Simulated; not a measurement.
# Band structure of LiGa

LiGa (space group Fd3̄m, No. 227), with a = 6.169 Å. These bands were taken from an r²SCAN calculation by the program (a plane-wave cutoff of 500 eV and 10 × 10 × 10 k-points). Dots are the computed points. Zero is the Fermi level.

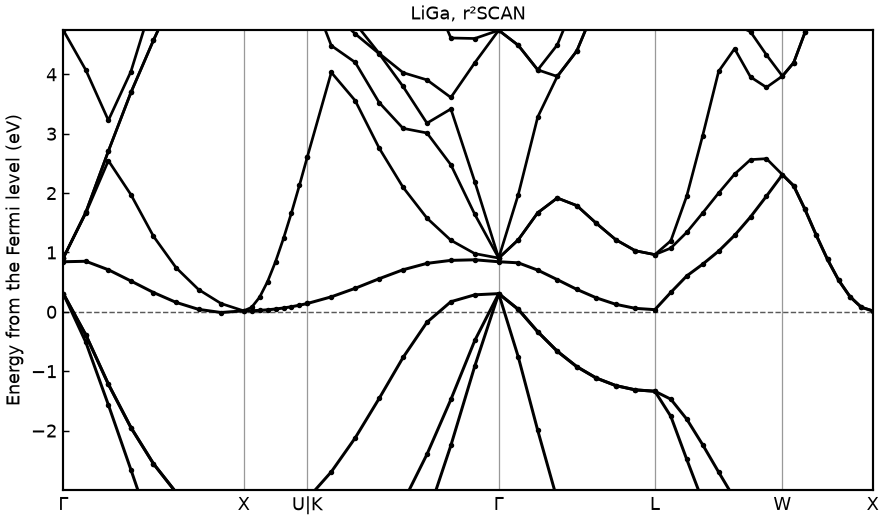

There is no gap: four bands pass through the Fermi level on the path. The lowest of them runs from −7.81 eV at X to 0.31 eV at Γ. Another, higher up, runs from −4.61 eV between K and Γ (about 12 % of the way from K) to 0.31 eV at Γ.

The run (SCF, states at listed k-points, bands and DOS, r2SCAN, LiGa, 4 atoms, k-mesh 10×10×10, cutoff 500 eV, dense mesh 14×14×14) took 5.2 s on 4 threads of Intel Xeon Platinum 8375C at 2.90GHz (Ice Lake), shared host.
